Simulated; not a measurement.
# CdNi3N (Pm-3m): a soft mode frozen in, part 2 of 3

Aim: this structure of CdNi3N (Pm-3m) is to be tested for unstable modes, and one is followed downhill.

DFT PBEsol, scalar-relativistic, plane waves, PAW; PAW set soft_1.

So far, highest frequency on the path or at a solved wavevector (cm⁻¹): step 2 (response at finite wavevector) 591. Also lowest frequency on the path (cm⁻¹): step 2 -58.1.

### 5. Energy along the mode, all amplitudes (two of the runs are shown above)

An imaginary frequency means negative curvature, so the energy should fall and then rise again as anharmonic terms take over.

This step gave:

```
depth at the lowest point sampled  : 0.398 meV/atom
largest atomic shift at that point : 0.04 Å
```

Energy from the parent against largest atomic shift:

| largest atomic shift (Å) | energy from the parent (meV/atom) |
| --- | --- |
| 0.0000 | 0 |
| 0.0400 | -0.398 |
| 0.0800 | -0.39 |
| 0.1400 | 4.80 |

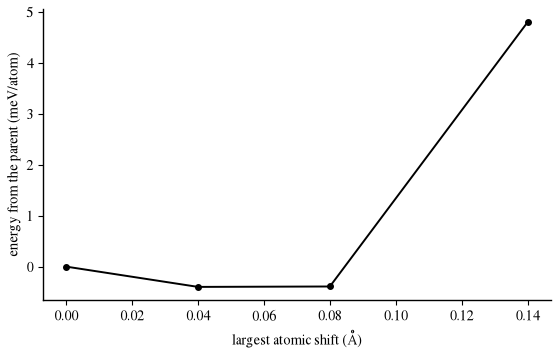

Energy from the parent, plotted against largest atomic shift.

Displacement at unit largest shift by atom:

| atom | x (Å) | y (Å) | z (Å) | size |
| --- | --- | --- | --- | --- |
| Cd1 | 0.000 | -0.598 | 0.598 | 0.846 |
| Cd2 | 0.000 | 0.598 | -0.598 | 0.846 |
| Ni3 | 0.000 | 0.707 | -0.707 | 1.000 |
| Ni4 | 0.000 | -0.707 | 0.707 | 1.000 |
| Ni5 | -0.707 | 0.000 | 0.000 | 0.707 |
| Ni6 | 0.707 | 0.000 | 0.000 | 0.707 |
| Ni7 | -0.707 | 0.000 | 0.000 | 0.707 |
| Ni8 | 0.707 | 0.000 | 0.000 | 0.707 |
| N9 | 0.000 | 0.000 | 0.000 | 0.000 |
| N10 | 0.000 | 0.000 | 0.000 | 0.000 |

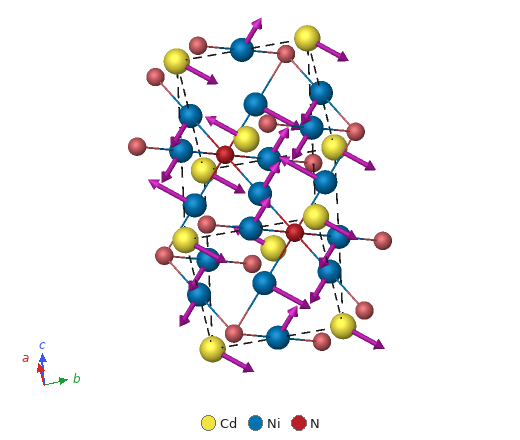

Displacement at unit largest shift as arrows, the longest 1.000 Å. Some periodic images of atoms are drawn too.

The lowest of the steps tried is at 0.04 Å, 0.398 meV/atom below the parent; the bottom of the well need not coincide with a step.

### 6. Relaxation from the frozen mode

Starting from the lowest point found, all atoms and the cell are let go, so that strain and other modes of the same symmetry can join in.

input.yaml reads:

```yaml
crystal:
  lattice:
    - [3.7969817204, 3.7969817204, 0.0]
    - [3.7969817204, 0.0, 3.7969817204]
    - [3.7969817204, 0.0, -3.7969817204]
  atoms:
    - { symbol: Cd, position: [-0.0062976985, 0.0062976985, 0.0] }
    - { symbol: Cd, position: [0.0062976985, 0.4937023015, 0.5] }
    - { symbol: Ni, position: [0.507449146, -0.007449146, 0.5] }
    - { symbol: Ni, position: [0.492550854, 0.507449146, 0.0] }
    - { symbol: Ni, position: [0.0, -0.003724573, 0.496275427] }
    - { symbol: Ni, position: [0.0, 0.503724573, 0.003724573] }
    - { symbol: Ni, position: [0.5, -0.003724573, 0.996275427] }
    - { symbol: Ni, position: [0.5, 0.503724573, 0.503724573] }
    - { symbol: "N", position: [0.5, 0.25, 0.75] }
    - { symbol: "N", position: [0.5, 0.75, 0.25] }
kpoints:
  mp_grid: { grid: [10, 10, 10] }
hamiltonian:
  xc: pbesol
  pseudopotentials: { kind: paw, paw: { folder: soft_1 }, xc_functional: pbe }
scf:
  occupations: { method: methfessel_paxton, width: 0.2 }
output:
  forces: true
  stress: true
  eigenvalues: true
relax:
  adjacent_minimum: "off"
  f_tol: 0.002
  max_steps: 120
  cell: { stress_tol: 0.03 }
```

On the command line:

```sh
dft run input.yaml --threads 4 --pin off --max-ram 10240MiB --backend cpu --events-out ev --progress --plain --runs-dir out
```

Numbers of over 12 decimals in the logs are rounded to 6 here.

Output:

```text
[...]
Crystal: 10 atoms, lattice volume = 109.483 Å³
Basis set: ecut = 420 eV, 2109 PW (Γ), exchange–correlation on 72×72×72 points (8 copies of the dense FFT grid, shifted against one another)
Bands: 95, of which v1, the nominal top of the filled ones, is band 79 counted from 1 (78 counted from 0)
Symmetry: 8 space group operations
[...]
k-points: 171 of 1000
[...]
SCF iter   1: F=—  HF=-51958.777286 eV  |F-HF|=—  |Δ(HF+E_count)|=         —  Δρ=1.12e-1  dr2=1.05e1  ethr=3.10e-3  ⟨swp⟩=5.0  Hψ=48785  notcnv=0  defer=126
[...]
SCF iter  10: F=-51956.565569 eV  HF=-51956.565569 eV  |F-HF|=9.52e-9  |Δ(HF+E_count)|=   8.42e-8  S|Δr|=    0.00e0  Δρ=2.96e-6  dr2=9.94e-9  ethr=6.33e-11  ⟨swp⟩=9.9  Hψ=73835  notcnv=0
SCF 1 converged in 10 iterations: F = -51956.565569 eV  dr2 = 9.94e-9
[...]
relax step   1: F+E_penalty+E_count = -51956.56556930 eV  Δ(F+E_penalty+E_count) = +0.000e0 eV  max|allowed force component| = 3.318e-2 eV/Å  Δτ_max = 0.0000 Å  P = -0.011 GPa  Ω = 109.483 Å³  (10 SCF iters, dr2 threshold 1.00e-7 eV, accepted)
Crystal: 10 atoms, lattice volume = 109.478 Å³
[...]
iter 1 solved again at ethr=1.19e-8 eV; its pass at ethr=3.10e-3 eV (dr2=1.88e-5 eV) is discarded
[...]
SCF iter   4: F=-51956.565920 eV  HF=-51956.565920 eV  |F-HF|=6.26e-9  |Δ(HF+E_count)|=   1.94e-8  S|Δr|=    0.00e0  Δρ=5.25e-6  dr2=1.77e-8  ethr=4.35e-11  ⟨swp⟩=5.9  Hψ=64865  notcnv=0
SCF 2 converged in 4 iterations: F = -51956.565920 eV  dr2 = 1.77e-8
relax step   2: F+E_penalty+E_count = -51956.56592033 eV  Δ(F+E_penalty+E_count) = -3.510e-4 eV  max|allowed force component| = 1.452e-2 eV/Å  Δτ_max = 0.0048 Å  P = -0.007 GPa  Ω = 109.478 Å³  energy of the carried Pulay correction = +4.577e-6 eV  (4 SCF iters, dr2 threshold 6.88e-8 eV, accepted)
Crystal: 10 atoms, lattice volume = 109.466 Å³
[...]
SCF iter   7: F=-51956.566342 eV  HF=-51956.566342 eV  |F-HF|=2.13e-9  |Δ(HF+E_count)|=   2.94e-9  S|Δr|=    0.00e0  Δρ=1.73e-6  dr2=2.20e-9  ethr=8.34e-12  ⟨swp⟩=4.1  Hψ=56744  notcnv=0
SCF 3 converged in 7 iterations: F = -51956.566342 eV  dr2 = 2.20e-9
relax step   3: F+E_penalty+E_count = -51956.56634229 eV  Δ(F+E_penalty+E_count) = -4.220e-4 eV  max|allowed force component| = 2.159e-2 eV/Å  Δτ_max = 0.0069 Å  P = +0.012 GPa  Ω = 109.466 Å³  energy of the carried Pulay correction = +1.700e-5 eV  (7 SCF iters, dr2 threshold 1.32e-8 eV, accepted)
[...]
relax step   4: F+E_penalty+E_count = -51956.56699270 eV  Δ(F+E_penalty+E_count) = -6.504e-4 eV  max|allowed force component| = 2.731e-2 eV/Å  Δτ_max = 0.0144 Å  P = +0.037 GPa  Ω = 109.450 Å³  energy of the carried Pulay correction = +3.381e-5 eV  (7 SCF iters, dr2 threshold 2.91e-8 eV, accepted)
[...]
relax step   5: F+E_penalty+E_count = -51956.56717487 eV  Δ(F+E_penalty+E_count) = -1.822e-4 eV  max|allowed force component| = 1.391e-2 eV/Å  Δτ_max = 0.0037 Å  P = +0.017 GPa  Ω = 109.461 Å³  energy of the carried Pulay correction = +2.171e-5 eV  (6 SCF iters, dr2 threshold 4.66e-8 eV, accepted)
[...]
relax step   6: F+E_penalty+E_count = -51956.56720916 eV  Δ(F+E_penalty+E_count) = -3.429e-5 eV  max|allowed force component| = 1.116e-3 eV/Å  Δτ_max = 0.0026 Å  P = -0.001 GPa  Ω = 109.473 Å³  energy of the carried Pulay correction = +1.027e-5 eV  (5 SCF iters, dr2 threshold 1.21e-8 eV, accepted)
[...]
SCF iter   1: F=—  HF=-51956.567188 eV  |F-HF|=—  |Δ(HF+E_count)|=         —  Δρ=3.62e-6  dr2=6.08e-9  ethr=5.09e-8  ⟨swp⟩=3.2  Hψ=97520  notcnv=0
eigensolver tolerance schedule: the retry pair's looser diagonalisation over-reported the residual by 13217.45 of it (diagonalisation noise at 0.28 of the residual, at the tolerance the schedule requests for it); recorded, not acted on — ethr = c·dr2/N_el stays at c = 1.0e-1
SCF iter   2: F=—  HF=-51956.567182 eV  |F-HF|=—  |Δ(HF+E_count)|=   6.16e-6  S|Δr|=    0.00e0  Δρ=1.64e-6  dr2=1.70e-9  ethr=3.85e-12  ⟨swp⟩=3.6  Hψ=43076  notcnv=0
[...]
SCF iter   5: F=-51956.567182 eV  HF=-51956.567182 eV  |F-HF|=2.18e-11  |Δ(HF+E_count)|=    0.00e0  S|Δr|=    0.00e0  Δρ=8.76e-8  dr2=9.42e-12  ethr=1.00e-12  ⟨swp⟩=4.9  Hψ=61135  notcnv=0
SCF 7 converged in 5 iterations: F = -51956.567182 eV  dr2 = 9.42e-12
relax step   7: F+E_penalty+E_count = -51956.56718220 eV  Δ(F+E_penalty+E_count) = +2.696e-5 eV  max|allowed force component| = 1.133e-3 eV/Å  Δτ_max = 0.0000 Å  P = -0.001 GPa  Ω = 109.473 Å³  stress off target by 2.03e-3 GPa  SCF on the basis re-selected at this cell (its energy is not comparable with the rows above)  (5 SCF iters)
basis re-selected at this cell: Δ(F+E_penalty+E_count) = +2.696e-5 eV, ΔP = -0.000 GPa vs the last step (what re-selecting the basis moved, of the pressure what is left beyond the Pulay correction that the steps carried, after the strain that the cell walked since its last selection, with what the two solves' SCF thresholds leave and, on support functions, any second-order correction that the steps lacked; it is no m [...]
SCF converged after 5 iterations
[...]
Free energy (F): -51956.567182 eV
[...]
Internal energy: -51956.592287 eV  (E = F + TS)
E sigma→0 (E₀):  -51956.573458 eV
Entropy (-TS):   0.025105 eV (2.510 meV/atom)
Fermi energy:    18.023679 eV
Step filling:    the computed levels leave a gap of 0.0010 eV = 0.0 smearing widths at the electron count; against every level under it full and every level over it empty, smearing changes F+E_penalty+E_count by +12.728 meV and its σ→0 estimate by +6.452 meV
[...]
--- Forces (eV/Å), atoms counted from 1 ---
  atom   1  Cd     0.00000000    -0.00113287     0.00113287
  atom   2  Cd     0.00000000     0.00113287    -0.00113287
  atom   3  Ni     0.00000000    -0.00018485     0.00018485
  atom   4  Ni     0.00000000     0.00018485    -0.00018485
  atom   5  Ni     0.00029746     0.00000000     0.00000000
  atom   6  Ni    -0.00029746    -0.00000000    -0.00000000
  atom   7  Ni     0.00029746    -0.00000000     0.00000000
  atom   8  Ni    -0.00029746     0.00000000     0.00000000
  atom   9  N      0.00000000     0.00000000    -0.00000000
  atom  10  N      0.00000000    -0.00000000    -0.00000000
  max |Σ_I F_I| component: 8.67e-19 eV/Å
--- Stress (GPa, compression-positive) ---
       -0.001590       0.000000      -0.000000
        0.000000      -0.001224      -0.000803
       -0.000000      -0.000803      -0.001224
  P = ⅓ Tr σ = -0.0013 GPa (-0.013 kbar)
--- Band table (eV; the first three rows and the last of 171) ---
  k-point 0: bands = [... 75 lower, 17.3930, 17.3953, 17.3983, 17.4147, 17.6044, 19.0790, 19.0800, 19.1034, ... 12 higher]
  k-point 1: bands = [... 75 lower, 17.4040, 17.4141, 17.5586, 17.5668, 17.5862, 19.1290, 19.1377, 19.3006, ... 12 higher]
  k-point 2: bands = [... 75 lower, 17.4846, 17.4937, 17.5308, 17.8848, 17.8931, 19.3181, 19.3340, 19.6190, ... 12 higher]
  k-point 170: bands = [... 75 lower, 17.3886, 17.5353, 17.8151, 17.8697, 17.8796, 18.2522, 19.6707, 20.4209, ... 12 higher]
--- Relaxed structure (6 steps of the walk, 6 accepted, 1 SCFs on fresh bases) ---
  F+E_penalty+E_count = -51956.56718220 eV   max|allowed force component| = 1.133e-3 eV/Å   (the final SCF, on the basis selected at the relaxed cell)
  cell:  # Å, volume = 109.4726 Å³
    - [3.795267, 3.797665, -0.00190246]
    - [3.795267, -0.00190246, 3.797665]
    - [3.795267, 0.00190246, -3.797665]
  atoms:
    - { symbol: Cd, position: [-0.010979, 0.010979, 0.0] }
    - { symbol: Cd, position: [0.010979, 0.489021, 0.500000] }
    - { symbol: Ni, position: [0.511135, -0.011135, 0.5] }
    - { symbol: Ni, position: [0.488865, 0.511135, -5.551115123125783e-17] }
    - { symbol: Ni, position: [1.0842021724855044e-19, -0.00567791, 0.494322] }
    - { symbol: Ni, position: [0, 0.505678, 0.00567791] }
    - { symbol: Ni, position: [0.500000, -0.00567791, 0.994322] }
    - { symbol: Ni, position: [0.500000, 0.505678, 0.505678] }
    - { symbol: N, position: [0.5, 0.250000, 0.750000] }
    - { symbol: N, position: [0.500000, 0.750000, 0.250000] }
```

The job ended after 3.2 min (4 threads of Arm Neoverse V2, shared host; peak memory 1.5 GiB).

Step by step:

| step | energy less that of the first step (eV) | largest force component (eV/Å) | pressure (GPa) | volume (Å³) |
| --- | --- | --- | --- | --- |
| 1 | 0.0000 | 0.0332 | -0.01 | 109.48 |
| 2 | -0.0004 | 0.0145 | -0.01 | 109.48 |
| 3 | -0.0008 | 0.0216 | 0.01 | 109.47 |
| 4 | -0.0014 | 0.0273 | 0.04 | 109.45 |
| 5 | -0.0016 | 0.0139 | 0.02 | 109.46 |
| 6 | -0.0016 | 0.0011 | 0.00 | 109.47 |
| 7* | -0.0016 | 0.0011 | 0.00 | 109.47 |

Relaxation steps marked * repeat the geometry before them on a plane-wave basis chosen anew for their cell, so energy and pressure can jump there.

The run keeps the 8 symmetry operations that it works with, so distortions that break them were not tested.

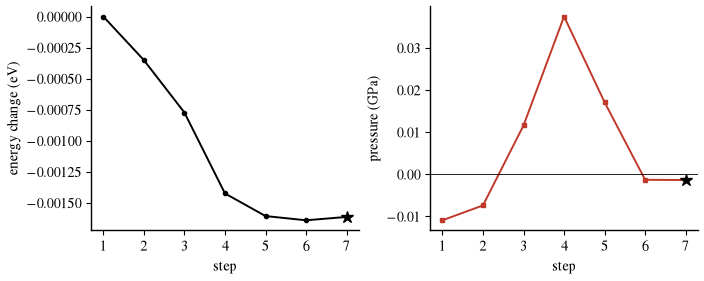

Energy and pressure along the relaxation. Stars mark steps on a basis chosen anew.

| conventional cell, symmetrised | before | after | change |
| --- | --- | --- | --- |
| a (Å) | 5.370 | 5.368 | -0.0 % |
| b (Å) | 7.594 | 7.591 | -0.0 % |
| c (Å) | 5.370 | 5.373 | +0.1 % |
| volume (Å³/atom) | 10.95 | 10.95 | -0.0 % |

The atoms that moved most (Å, as changes of fractional coordinates times the final cell):

| atom | dx | dy | dz | length |
| --- | --- | --- | --- | --- |
| Cd1 | 0.000 | -0.018 | 0.018 | 0.025 |
| Cd2 | 0.000 | 0.018 | -0.018 | 0.025 |
| Ni3 | 0.000 | 0.014 | -0.014 | 0.020 |
| Ni4 | 0.000 | -0.014 | 0.014 | 0.020 |
| Ni5 | -0.015 | 0.000 | 0.000 | 0.015 |
| Ni6 | 0.015 | 0.000 | 0.000 | 0.015 |
| Ni7 | -0.015 | 0.000 | 0.000 | 0.015 |
| Ni8 | 0.015 | 0.000 | 0.000 | 0.015 |

Final coordinates:

```
Cd Ni N
1.0
     3.79527    3.79766   -0.00190
     3.79527   -0.00190    3.79766
     3.79527    0.00190   -3.79766
Cd Ni N
2 6 2
Direct
  0.98902 0.01098 0.00000
  0.01098 0.48902 0.50000
  0.51113 0.98887 0.50000
  0.48887 0.51113 0.00000
  0.00000 0.99432 0.49432
  0.00000 0.50568 0.00568
  0.50000 0.99432 0.99432
  0.50000 0.50568 0.50568
  0.50000 0.25000 0.75000
  0.50000 0.75000 0.25000
```

This step gave:

- pressure: -0.001346 GPa

The distorted start has space group Imma; the relaxation ends in Imma.

### 7. The new phase in its own primitive cell

The relaxed structure is symmetrised, reduced to its primitive cell and relaxed tightly, as its phonons need.

input.yaml, the sections that differ from step 6:

```yaml
crystal:
  lattice:
    - [-2.6840093734, 3.7952674334, 2.6866998626]
    - [2.6840093734, -3.7952674334, 2.6866998626]
    - [2.6840093734, 3.7952674334, -2.6866998626]
  atoms:
    - { symbol: Cd, position: [0.760979037, 0.010979037, 0.75] }
    - { symbol: Cd, position: [0.239020963, 0.989020963, 0.25] }
    - { symbol: Ni, position: [0.7388651641, 0.4888651641, 0.25] }
    - { symbol: Ni, position: [0.2611348359, 0.5111348359, 0.75] }
    - { symbol: Ni, position: [0.2556779053, 0.5, 0.2556779053] }
    - { symbol: Ni, position: [0.7443220947, 0.5, 0.7443220947] }
    - { symbol: Ni, position: [0.2556779053, 0.0, 0.7556779053] }
    - { symbol: Ni, position: [0.7443220947, 0.0, 0.2443220947] }
    - { symbol: "N", position: [0.5, 0.5, 0.0] }
    - { symbol: "N", position: [0.0, 0.5, 0.5] }
relax:
  adjacent_minimum: "off"
  f_tol: 0.001
  max_steps: 60
  cell: { stress_tol: 0.01 }
# kpoints, hamiltonian, scf, output: as in step 6
```

Output:

```text
[...]
Crystal: 10 atoms, lattice volume = 109.473 Å³
Basis set: ecut = 420 eV, 2109 PW (Γ), exchange–correlation on 72×72×72 points (8 copies of the dense FFT grid, shifted against one another)
Bands: 95, of which v1, the nominal top of the filled ones, is band 79 counted from 1 (78 counted from 0)
Symmetry: 8 space group operations
[...]
k-points: 171 of 1000
[...]
- { symbol: Ni, position: [0.738861, 0.488861, 0.25] }
    - { symbol: Ni, position: [0.261139, 0.511139, 0.75] }
    - { symbol: Ni, position: [0.255679, 0.5, 0.255679] }
    - { symbol: Ni, position: [0.744321, 0.5, 0.744321] }
    - { symbol: Ni, position: [0.255679, 0.0, 0.755679] }
    - { symbol: Ni, position: [0.744321, -8.326672684688674e-17, 0.244321] }
    - { symbol: N, position: [0.5, 0.5, 0] }
    - { symbol: N, position: [0, 0.5, 0.5] }
[key lines of the parts left out:]
SCF converged after 5 iterations
Free energy (F): -51956.567182 eV
Fermi energy:    18.023787 eV
P = ⅓ Tr σ = -0.0006 GPa (-0.006 kbar)
```

Run time: 80 s. Hardware: 4 threads; peak memory 1.5 GiB; 5.3 min of CPU time.

Little changed from the start: no atom moved by 0.005 Å and no cell edge by 0.1 %.

This step gave:

```
pressure : -6.32e-4 GPa
```

The largest force component left is 0.46 meV/Å and the pressure is -0.001 GPa, within the tolerances set. The cell now holds 10.95 Å³/atom.

(Continued in part 3 of 3.)

[Logs are printed without paths, hosts, clocks, repeated set-up lines and the standing remarks that a program may print on its own settings, such as how far it seeks lower states.]

[Hosts, paths, dates, database ids (printed as entryN), source tags and the programs' standing remarks are cut or masked in the printed files.]
